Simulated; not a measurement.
# Optical response of Cu

What colour and refractive index does Cu have at this level of theory?

Main program and level: unnamed code; DFT, PBE, plane-wave PAW, default files, scalar-relativistic, independent-particle optical response without local fields.

## 1. Set-up

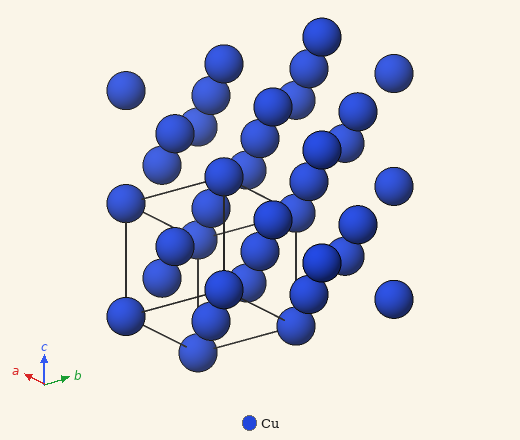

The cell as given, from a free direction (copper blue). 1×2×2 cells are drawn. This picture shows the conventional cell, with its axes. Some periodic images of atoms are drawn too.

## 2. Ground state and bands

First the ground state: is it a metal or has it a gap?

This step: DFT, PBE, plane-wave PAW, default files, scalar-relativistic, ground state.

File input.yaml:

```yaml
crystal:
  lattice:
    - [0.0, 1.8075, 1.8075]
    - [1.8075, 0.0, 1.8075]
    - [1.8075, 1.8075, 0.0]
  atoms:
    - { symbol: Cu, position: [0.0, 0.0, 0.0] }
kpoints:
  mp_grid: { grid: [11, 11, 11] }
  band_path:
    path:
      - [[0.0, 0.0, 0.0], [0.5, 0.0, 0.5], [0.5, 0.25, 0.75], [0.375, 0.375, 0.75], [0.0, 0.0, 0.0], [0.5, 0.5, 0.5], [0.625, 0.25, 0.625], [0.5, 0.25, 0.75], [0.5, 0.5, 0.5], [0.375, 0.375, 0.75]]
      - [[0.625, 0.25, 0.625], [0.5, 0.0, 0.5]]
    npoints: 6
scf:
  occupations: { method: fermi_dirac, width: 0.05 }
  n_extra_bands: 6
hamiltonian:
  xc: pbe
  pseudopotentials: { kind: paw }
output:
  forces: true
  stress: true
  populations: true
  write_bands: true
  write_density: true
  write_potential: true
  elf: true
  volumetric_format: npy
```

Run with:

```console
$ dft run input.yaml --threads 4 --pin off --max-ram 8192MiB --backend cpu --events-out ev --progress --plain --runs-dir out
```

Numbers of over 12 decimals in the logs are rounded to 6 here.

Log:

```text
scf.n_extra_bands = 6 over 10 filled bands (N_el = 19.0): the run solves 16 bands
Engine: dft, x86_64-unknown-linux-gnu
Pseudopotentials: kind: paw
Pseudopotential: Cu, paw, valence charge 19, recommended cutoff 420 eV (normal), Cu.paw
Functional definition: PBE
  parameter kappa = 0.804
  parameter beta = 0.066725
  exchange = pbe_x(kappa = kappa, mu = beta*pi^2/3)
  correlation = pbe_c(beta = beta)
Crystal: 1 atoms, lattice volume = 11.810 Å³
Basis set: ecut = 420 eV, 259 PW (Γ), exchange–correlation on 36×36×36 points (8 copies of the dense FFT grid, shifted against one another)
Bands: 16, of which v1, the nominal top of the filled ones, is band 10 counted from 1 (9 counted from 0)
Symmetry: 48 space group operations
Space group: Fm-3m (ITA 225), of the structure as read, at distance tolerance 2.3e-5 Å
k-points: 56 of 1331
Non-local potential: Cu, projectors of the file, l = 0: 3, l = 1: 2, l = 2: 3, l = 3: 1
PAW form: soft (Blöchl's): semilocal exchange-correlation on the pseudo side does not see the compensation charge
PAW one-centre angular grid: Cu, 590 points (default); XC on 64 Gauss nodes
Initial density: superposition of atomic densities (neutral atoms: chi_scale 0, normalization atom), corrected by the library's trained network
Initial wavefunctions: pseudopotential atomic-orbital guess
Functional: x = pbe(κ = 0.804, μ = 0.219515), c = pbe(β = 0.066725)
SCF iter   1: F=—  HF=-6625.179510 eV  |F-HF|=—  |Δ(HF+E_count)|=         —  Δρ=6.97e-4  dr2=1.03e-5  ethr=1.77e-3  ⟨swp⟩=5.7  Hψ=4409  notcnv=0  defer=6
preconditioner: auto → none  [insulator: Δε(μ)=0.220 eV  Ē_g=21.803 eV  σ=0.050 eV  W_gap=0.79  n_scr=0 (ndim 8)  ℏωp=35.8 eV  f_vac=0.000  D(μ)=0.16/eV (n_scr^D=0)  ε∞_Penn≈3.7]
SCF iter   2: F=—  HF=-6625.179627 eV  |F-HF|=—  |Δ(HF+E_count)|=   1.16e-4  Δρ=3.84e-4  dr2=4.14e-6  ethr=5.41e-8  ⟨swp⟩=3.1  Hψ=2173  notcnv=0  defer=20
SCF iter   3: F=—  HF=-6625.179639 eV  |F-HF|=—  |Δ(HF+E_count)|=   1.22e-5  Δρ=1.47e-4  dr2=5.40e-7  ethr=2.18e-8  ⟨swp⟩=2.0  Hψ=1107  notcnv=0  defer=20
iter 4 did not close the SCF: its close was put off for the readings that it lacked (scf_convergence_deferred on its scf_iter line)
SCF iter   4: F=-6625.179641 eV  HF=-6625.179641 eV  |F-HF|=8.05e-9  |Δ(HF+E_count)|=   2.01e-6  Δρ=1.27e-5  dr2=3.54e-9  ethr=2.84e-9  ⟨swp⟩=2.0  Hψ=1070  notcnv=0  defer=20
iter 5 did not close the SCF: its close was put off for the readings that it lacked (scf_convergence_deferred on its scf_iter line)
SCF iter   5: F=-6625.179641 eV  HF=-6625.179641 eV  |F-HF|=1.14e-9  |Δ(HF+E_count)|=   1.41e-8  Δρ=1.79e-6  dr2=1.05e-10  ethr=1.86e-11  ⟨swp⟩=2.2  Hψ=1198  notcnv=0  defer=20
SCF iter   6: F=-6625.179641 eV  HF=-6625.179641 eV  |F-HF|=0.00e0  |Δ(HF+E_count)|=  1.04e-10  Δρ=7.55e-8  dr2=5.30e-13  ethr=1.00e-12  ⟨swp⟩=7.0  Hψ=4687  notcnv=0
SCF 1 converged in 6 iterations: F = -6625.179641 eV  dr2 = 5.30e-13
  greatest PAW one-centre occupation: 1.000 electrons in one spin orbital (limit 2), on the Cu atom at site 0 (counted from 0), in its partial waves of l = 0
NSCF: frozen V_eff on 62 k-points
SCF converged after 6 iterations
Free energy (F): -6625.179641 eV
Harris-Foulkes:  -6625.179641 eV  (|F-HF|=0.00e0)
Internal energy: -6625.178153 eV  (E = F + TS)
E sigma→0 (E₀):  -6625.178897 eV
Entropy (-TS):   -0.001488 eV (-1.488 meV/atom)
Fermi energy:    16.850735 eV
--- Per-component energies (eV) ---
  E_band       = -359.437958
  E_kinetic    = 299.933809
  E_local      = -4050.187375  (includes V_loc(G=0)·N_el)
  E_nonlocal   = 389.708261
  E_hartree    = 1784.182214
  E_xc         = -89.594443
  E_vxc        = -115.623060  (∫ρ·V_xc dr)
  E_paw        = -1662.767217  (= ΣΔE_a)
  E_vpaw       = -451.634367  (= ΣTr[D̂ρ^β])
  E_aug_tail   = 0.000295  (compensation charges beyond the density's cutoff)
  E_ewald      = -3296.453696
  E_smearing   = -0.001488  (= −TS)
  E_closure    = 0.000000  (closes the sum)
  Σ components = -6625.179641   (vs F -6625.179641, Δ=0.00e0)
--- Forces (eV/Å), atoms counted from 1 ---
  atom   1  Cu     0.00000000     0.00000000     0.00000000
  max |Σ_I F_I| component: 3.29e-32 eV/Å
--- Stress (GPa, compression-positive) ---
        1.513624       0.000000      -0.000000
        0.000000       1.513624       0.000000
       -0.000000      -0.000000       1.513624
  P = ⅓ Tr σ = 1.5136 GPa (15.136 kbar)
--- Band table (eV; the first three rows and the last of 56) ---
  k-point 0: bands = [... 6 lower, 13.7612, 13.7612, 14.5942, 14.5942, 39.3742, 41.8733, 41.8733, 41.8733, ... 2 higher]
  k-point 1: bands = [... 6 lower, 13.8160, 13.8160, 14.5741, 14.5741, 37.2404, 40.1302, 41.0900, 41.0900, ... 2 higher]
  k-point 2: bands = [... 6 lower, 13.9135, 13.9135, 14.5766, 14.5766, 32.5863, 39.6969, 40.0489, 40.0489, ... 2 higher]
  k-point 55: bands = [... 6 lower, 13.4152, 14.5635, 15.2702, 22.4252, 22.4585, 25.0779, 26.9641, 42.5270, ... 2 higher]
--- Löwdin populations: 1 site ---
  site symbol       q [e]
     0     Cu     18.8320
  spilling = 0.008841 (of n_electrons = 19.000000)
```

Elapsed: 0.43 s, on 4 threads of Intel Xeon Platinum 8559C (Emerald Rapids), shared host; peak memory 0.45 GiB; 1 s of CPU time.

In the SCF lines HF is the Harris–Foulkes energy and dr2 the Hartree energy of the density residual, in eV; the loop may stop once dr2 is under the threshold and the program's other checks hold. Hψ counts applications of the Hamiltonian.

Numbers from this step:

| Quantity | Value |
| --- | --- |
| free energy | -6625.1796 eV |
| Fermi energy | 16.85 eV |
| electrons | 19 |
| symmetry operations | 48 |
| pressure | 1.514 GPa |
| volume | 11.81 Å³ |
| gap on the path | 0 eV |

There are states at the Fermi level within the smearing, so the occupations stay smeared and the carriers get a Drude term. The cell is left with a pressure of 1.5 GPa, as it stands unrelaxed at this level.

Electronic bands along the path, in eV, zero at the Fermi level; # counts the bands kept:

```csv
point,#2,#3,#4,#5,#6,#7,#8,#9
Γ,-3.09,-3.09,-3.09,-2.26,-2.26,22.52,25.02,25.02
X,-4.50,-1.70,-1.54,-1.54,1.36,7.02,12.94,12.94
W,-3.61,-3.61,-2.30,-1.53,6.09,6.09,8.22,8.66
K,-4.15,-2.83,-2.12,-1.74,4.22,5.63,7.73,15.01
Γ,-3.09,-3.09,-3.09,-2.26,-2.26,22.52,25.02,25.02
L,-3.12,-3.12,-1.68,-1.68,-1.13,3.67,21.00,21.85
U,-4.15,-2.83,-2.12,-1.74,4.22,5.63,7.73,15.01
W,-3.61,-3.61,-2.30,-1.53,6.09,6.09,8.22,8.66
L,-3.12,-3.12,-1.68,-1.68,-1.13,3.67,21.00,21.85
K,-4.15,-2.83,-2.12,-1.74,4.22,5.63,7.73,15.01
jump to U,-4.15,-2.83,-2.12,-1.74,4.22,5.63,7.73,15.01
X,-4.50,-1.70,-1.54,-1.54,1.36,7.02,12.94,12.94
```

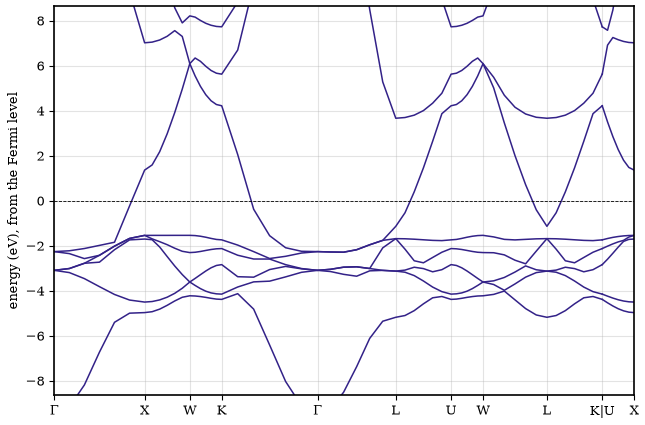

Electronic bands along the path.

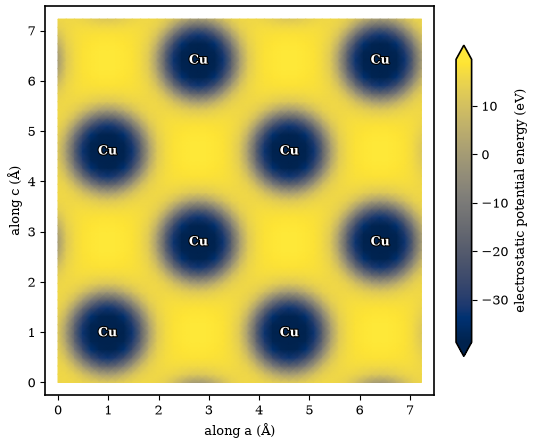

Electrostatic potential energy in the ac plane of the conventional cell at fractional y = 0.000, with atoms of Cu within 0.2 Å of it. With pseudopotentials it is smooth inside the atoms' cores, unlike the true potential. The map starts off the cell's origin, so that atoms lie inside it.

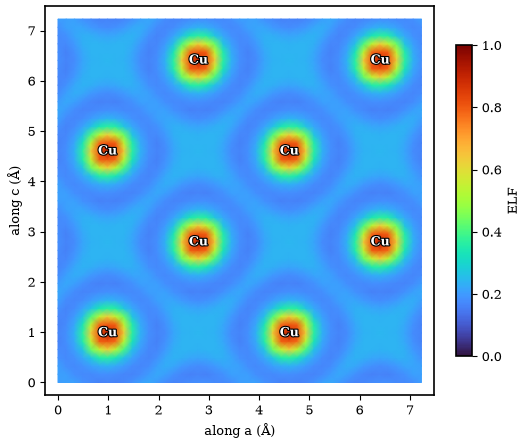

ELF in the ac plane of the conventional cell at fractional y = 0.000, with atoms of Cu within 0.2 Å of it. It is the smooth field of the valence electrons, not physical close to the nuclei. The map starts off the cell's origin, so that atoms lie inside it.

## 3. Spectrum

The spectrum is a sum over vertical transitions between filled and empty bands at the fixed density, so many empty bands are needed.

This step: DFT, PBE, plane-wave PAW, default files, scalar-relativistic, independent-particle optical response without local fields.

input.yaml, the sections that differ from step 2:

```yaml
kpoints:
  mp_grid: { grid: [14, 14, 14] }
scf:
  occupations: { method: fermi_dirac, width: 0.05 }
output:
  optics:
    e_range: [0, 20]
    de: 0.05
    sigma: 0.1
    drude_damping: 0.03
    nscf_kmesh: { grid: [16, 16, 16] }
    bands: { spectra_wanted_up_to: 20 }
# crystal, hamiltonian: as in step 2
```

Log:

```text
[...]
Crystal: 1 atoms, lattice volume = 11.810 Å³
Basis set: ecut = 420 eV, 259 PW (Γ)
Bands: 14, of which v1, the nominal top of the filled ones, is band 10 counted from 1 (9 counted from 0)
[... 1 set-up line as in the run before ...]
[...]
k-points: 104 of 2744
[...]
SCF iter   1: F=—  HF=-6625.174596 eV  |F-HF|=—  |Δ(HF+E_count)|=         —  Δρ=1.06e-3  dr2=6.06e-5  ethr=1.77e-3  ⟨swp⟩=5.7  Hψ=7354  notcnv=0
[...]
SCF iter   6: F=-6625.174735 eV  HF=-6625.174735 eV  |F-HF|=8.19e-12  |Δ(HF+E_count)|=  2.47e-10  Δρ=1.54e-7  dr2=1.32e-12  ethr=1.00e-12  ⟨swp⟩=3.6  Hψ=3901  notcnv=0
SCF 1 converged in 6 iterations: F = -6625.174735 eV  dr2 = 1.32e-12
[...]
NSCF: frozen V_eff on 145 k-points
output.optics: what the bands over the 19 summed would add to eps1, eps2 and the energy-loss function is held between a lower and an upper bound (6 Lanczos steps). eps1, eps2 and their loss function (loss_summed_bands) are given on every row as the summed bands alone make them. Along an axis, on a row where the two bounds hold the loss function to about 1 % of the greater of itself and 0.5 % of |1/eps|, its cell (loss_completed) is given, with the completed eps1 and eps2 that it is formed of (a cell that is left empty reads nan in the table and null in the record). The two bounds hold it so along every axis on all 400 rows up to 20.000 eV. [rest of the remark cut]
SCF converged after 6 iterations
Free energy (F): -6625.174735 eV
[...]
Internal energy: -6625.172356 eV  (E = F + TS)
E sigma→0 (E₀):  -6625.173546 eV
Entropy (-TS):   -0.002379 eV (-2.379 meV/atom)
Fermi energy:    16.735337 eV
[...]
--- Band table (eV; the first three rows and the last of 104) ---
  k-point 0: bands = [... 6 lower, 13.7684, 13.7684, 14.6019, 14.6019, 39.3745, 41.8740, 41.8740, 41.8740]
  k-point 1: bands = [... 6 lower, 13.8035, 13.8035, 14.5884, 14.5884, 38.1230, 40.3006, 41.3280, 41.3280]
  k-point 2: bands = [... 6 lower, 13.8839, 13.8839, 14.5711, 14.5711, 34.6011, 39.8879, 40.4685, 40.4685]
  k-point 103: bands = [... 6 lower, 13.5298, 14.6004, 15.3236, 21.9725, 23.9785, 24.8134, 25.8792, 42.8910]
```

Elapsed: 8 s, on 4 threads; peak memory 1.1 GiB.

Numbers from this step:

* main peak of the optical conductivity above 1 eV, first axis: 4.806 eV
* Drude plasma energy, first axis: 8.932 eV
* bands summed: 19
* spectra valid up to: 33.79 eV
* program's estimate of the k-sum error in Im epsilon: 0.21 %
* electrons in the f-sum: 5.969

The Im ε, any direction has structure finer than the step of the table below, so its rows give means over 1 eV, whole bins alone (the curve runs from 0.3 to 20 eV). Peaks (eV: height): 1.9: 9.13, 4.8: 8.03.

The Im ε, any direction by photon energy; means over each step:

```csv
photon energy (eV),"Im ε, any direction"
1,4.36
2,7.57
3,6.99
4,5.88
5,6.69
6,3.86
7,3.24
8,2.64
9,2.28
10,1.82
11,1.75
12,1.76
13,1.80
14,1.74
15,1.69
16,1.41
17,1.21
18,1.04
19,0.854
```

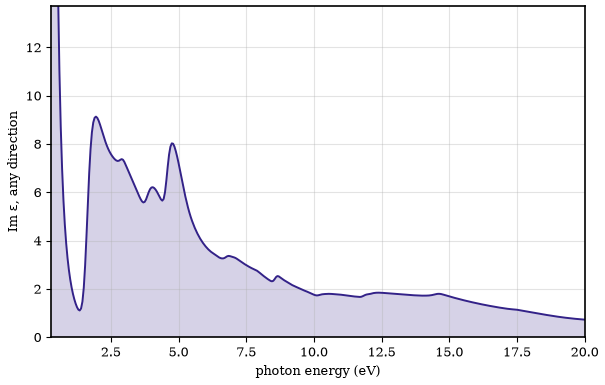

Im ε, any direction, plotted against photon energy. Below 1 eV the curve runs off the scale.

Re ε, any direction against photon energy:

```csv
photon energy (eV),"Re ε, any direction"
2,-10.3
4,-0.889
6,-1.73
8,-0.645
10,0.0384
12,0.612
14,0.485
16,0.212
18,0.276
20,0.508
```

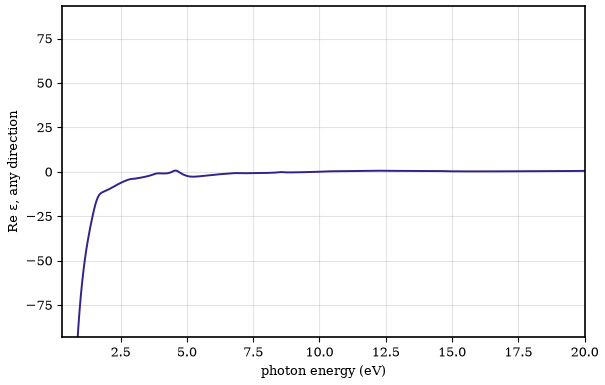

Re ε, any direction, plotted against photon energy. Below 1 eV the curve runs off the scale.

Refractive index n and extinction k against photon energy:

```csv
photon energy (eV),n,k
1,0.143,8.35
2,1.31,3.46
3,1.47,2.47
4,1.64,1.89
5,1.62,2.23
6,1.10,1.71
7,1.15,1.45
8,1.02,1.30
9,0.993,1.15
10,0.948,0.928
11,1.04,0.849
12,1.12,0.797
13,1.09,0.825
14,1.07,0.807
15,0.995,0.850
16,0.905,0.779
17,0.860,0.698
18,0.822,0.632
19,0.803,0.530
20,0.835,0.436
```

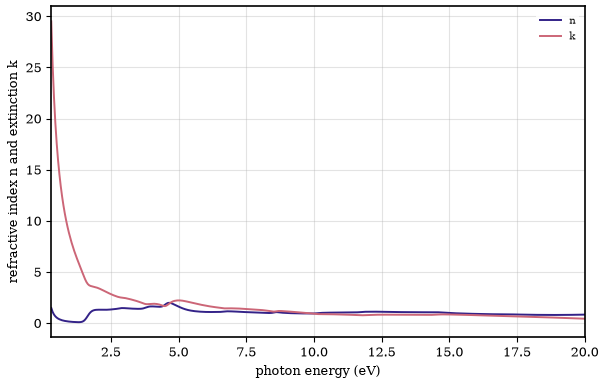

Refractive index n and extinction k against photon energy.

Values under 1 per cm are given as 1. Absorption coefficient, any direction against photon energy:

```csv
photon energy (eV),"absorption coefficient, any direction (1/cm)"
1.00,8.5e5
2.00,7.0e5
3.00,7.5e5
4.00,7.7e5
5.00,1.1e6
6.00,1.0e6
7.00,1.0e6
8.00,1.1e6
9.00,1.1e6
10.00,9.4e5
11.00,9.5e5
12.00,9.7e5
13.00,1.1e6
14.00,1.1e6
15.00,1.3e6
16.00,1.3e6
17.00,1.2e6
18.00,1.2e6
19.00,1.0e6
20.00,8.8e5
```

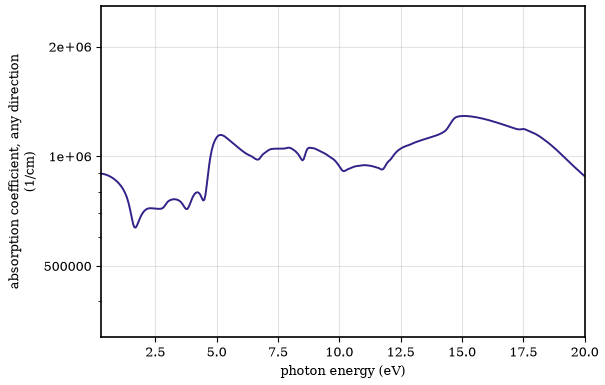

Absorption coefficient, any direction against photon energy.

Reflectivity at normal incidence, any direction against photon energy; read off at these points:

```csv
photon energy (eV),"reflectivity at normal incidence, any direction (%)"
1.0,99.2
2.0,69.7
3.0,51.8
4.0,37.8
5.0,45.2
5.2,46.6
6.0,40.2
7.0,31.6
8.0,29.3
9.0,25.1
10.0,18.5
11.0,14.8
12.0,12.7
13.0,13.7
14.0,13.3
15.0,15.3
16.0,14.5
17.0,12.8
18.0,11.6
19.0,9.06
20.0,6.10
```

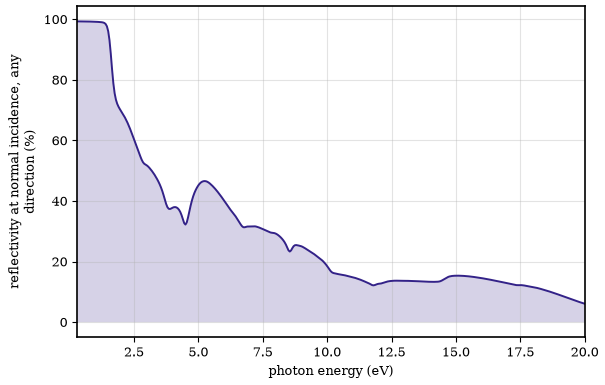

Reflectivity at normal incidence, any direction, plotted against photon energy.

At chosen wavelengths:

```csv
wavelength (nm),n,k,R (%),1/α
1064,0.11,6.930,99.1,12 nm
800,0.35,4.291,93.2,15 nm
633,1.30,3.498,70.3,14 nm
532,1.31,3.053,64.2,14 nm
450,1.42,2.576,54.6,14 nm
405,1.46,2.436,51.3,13 nm
308,1.64,1.894,37.9,13 nm
```

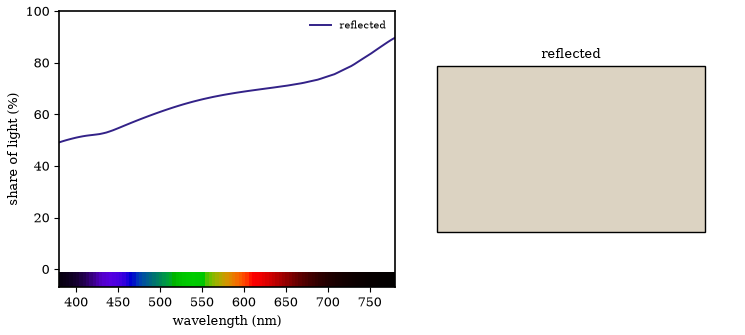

Light reflected across the visible range, with the colour that it makes of daylight (sRGB).

A polished face would reflect 66 % of daylight and look faintly yellow (CIE x = 0.331, y = 0.348 under D65).

## 4. Summary of results

* gap on the path: 0 eV
* main peak of the optical conductivity above 1 eV, first axis: 4.81 eV
* Drude plasma energy, first axis: 8.93 eV

What this shows: At this level (PBE, independent particles) Cu is a metal with a Drude plasma energy of 8.9 eV; it reflects 66 % at 550 nm. Along x the bare Drude plasma energy is 8.9 eV; Re ε first rises through zero at 4.44 eV, far lower, because interband transitions screen the carriers. Im ε is 5.7 there, so the loss peak at that energy is weak. A polished face would reflect 66 % of daylight and look faintly yellow (CIE x = 0.331, y = 0.348 under D65). In the base run ε includes the program's bounded estimate of what the bands above those summed add. The carriers' damping of 0.03 eV is typed, not computed; at 0.8 eV the carriers give 100 % of Im ε along the first axis; the rest comes from the sum over bands, which at low energy also holds close bands and the noise of the mesh. The Fermi-Dirac width of 0.05 eV acts as an electron temperature of 580 K in the carriers' term.

[Logs are printed without paths, hosts, clocks, repeated set-up lines and the standing remarks that a program may print on its own settings, such as how far it seeks lower states.]

[Hosts, paths, dates, database ids (printed as entryN), source tags and the programs' standing remarks are cut or masked in the printed files.]
